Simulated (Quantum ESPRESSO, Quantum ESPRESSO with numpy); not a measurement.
# SiC (Moissanite 3C): gap against imposed strain, fitted and tested on a withheld row

System: SiC (Moissanite 3C), 1 Si and 1 C in the cell. From the study “SiC (Moissanite 3C) under uniaxial strain along [110]”.

Method: DFT PBE, scalar-relativistic, plane waves, PseudoDojo norm-conserving pseudopotentials, table sr-pbe-0.4.1-standard (Quantum ESPRESSO 7.5). Settings shared by all rows: cutoff 82 Ry, 8×8×8 k-mesh. Under compression the gap changes by -104 meV for each per cent of compression (line through 5 points, worst residual 2 meV). Under tension the gap changes by -91 meV for each per cent of tension (line through 5 points, worst residual 1 meV). The strain splits the valence top: the next level lies 94 meV below it at -1 % and 16 meV below it at +1 %. Without spin–orbit coupling, spacings that are not well above its splitting, and the hole masses, are not those of the real crystal. Semilocal functionals usually give gaps that are too small, and light masses that are too light along with them.

Strain along [110] imposed, the two axes across it free; first free axis [1-10], second [001].

Computed values, one withheld:

```csv
imposed strain,gap (eV)
-0.02,1.1665
-0.015,?
-0.01,1.2743
-0.005,1.3255
0,1.3750
0.005,1.3314
0.01,1.2863
0.015,1.2404
0.02,1.1926
```

**Question.** Fit the rows given and predict the gap at imposed strain = -0.015.

**Law.** Strain of this kind splits degenerate edges, and another branch bounds the gap on each side of zero, so two straight lines meet in a kink at x = 0, where x is the imposed strain. In symbols, E_g = c0 + c1 min(x, 0) + c2 max(x, 0), with gap in eV.

**Fit.** Least squares on 8 rows gives c0 = 1.37719, c1 = 10.4781 and c2 = -9.17505.

```csv
imposed strain,computed,fit,computed − fit
-0.02,1.1665,1.16763,-0.00113
-0.01,1.2743,1.27241,0.00189
-0.005,1.3255,1.32480,0.00070
0,1.3750,1.37719,-0.00219
0.005,1.3314,1.33131,0.00009
0.01,1.2863,1.28544,0.00086
0.015,1.2404,1.23956,0.00084
0.02,1.1926,1.19369,-0.00109
```

The gap moves by -105 meV for each per cent of compression and by -91.8 meV for each per cent of tension.

**Prediction.** At imposed strain = -0.015 the law predicts 1.22002 eV. The computed value is 1.2214 eV, 0.00138 above the prediction (0.1 % of it). The row lies between fitted rows, so this is an interpolation. The miss is about equal to the rms residual of the fit, 0.00126.

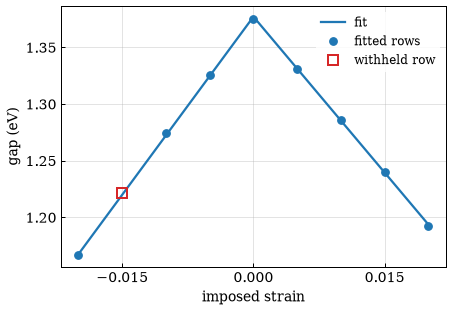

The rows, the fitted law and the withheld row.

Measured cost of this study's runs, whether or not they are used above (Quantum ESPRESSO's pw.x, PBE, SiC, 2 atoms, cutoff 82 Ry), all on 4 MPI ranks of Arm Neoverse V2, shared host:

| run | k-mesh | dense mesh | runs | wall time |
| --- | --- | --- | --- | --- |
| SCF | 8×8×8 | – | 3 | 2.3 to 3.2 s each |
| cell relaxation | 8×8×8 | – | 1 | 9.9 s |
| states at fixed density | 16×16×16 | 16×16×16 | 1 | 8.7 s |
| bands at fixed density | – | – | 24 | 1.7 to 14 s each |
| relaxation of atoms | 8×8×8 | – | 17 | 11 to 14 s each |
| states at fixed density | 8×8×8 | 8×8×8 | 8 | 5.9 to 6.3 s each |

Each time is that of one step. Some steps read the files of earlier runs, which need not all be listed here.

[Launcher and loader lines and one remark on files are left out of these logs.]

[Logs are printed without paths, hosts, clocks, repeated set-up lines and the standing remarks that a program may print on its own settings, such as how far it seeks lower states.]

[Hosts, paths, dates, database ids (printed as entryN), source tags and the programs' standing remarks are cut or masked in the printed files.]
